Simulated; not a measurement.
# Which transitions make the dielectric constant of HfO₂?

HfO₂, cubic, space group Fm3̄m (No. 225); a = 5.115 Å. The response was computed with PBE, from independent transitions between the bands, on a mesh of 16 × 16 × 16 k-points, with Gaussian lines of 0.25 eV full width.

By the Kramers–Kronig relation, ε₂ at all energies fixes ε₁ at zero, which with the ions held still is ε∞.

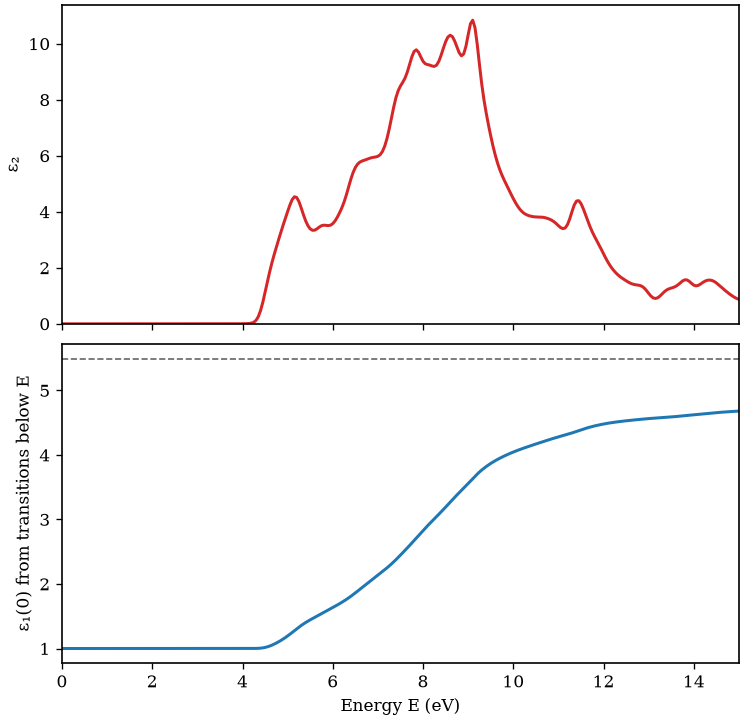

The lower curve adds up the transitions by ε₁(0) = 1 + (2/π) ∫ ε₂(E)/E dE, from zero to the energy on the axis. The dashed line marks where the run's own curve of ε₁ starts, 5.49. Half of what exceeds 1 is reached at 8.6 eV; transitions above 12 eV add 1.01. The integral ends at 4.68; the missing 0.81 belongs to transitions beyond the plot. Weighted with E instead of 1/E, the same integral counts electrons: up to 15 eV it comes to 6.4 electrons for each HfO₂.

Without local fields ε∞ as a rule comes out larger than with them. The attraction between electron and hole is left out; it would move strength to lower energies. Since PBE tends to underestimate gaps, a measured ε∞ is probably lower. Spin–orbit coupling, sizeable for Hf, isn't included. As a pure bulk crystal this form is stable only at raised temperature.

Measured cost: 12 s on 4 threads of Arm Neoverse V2, shared host (SCF and optical response, PBE, HfO2, 3 atoms, k-mesh 8×8×8, cutoff 420 eV, dense mesh 16×16×16).
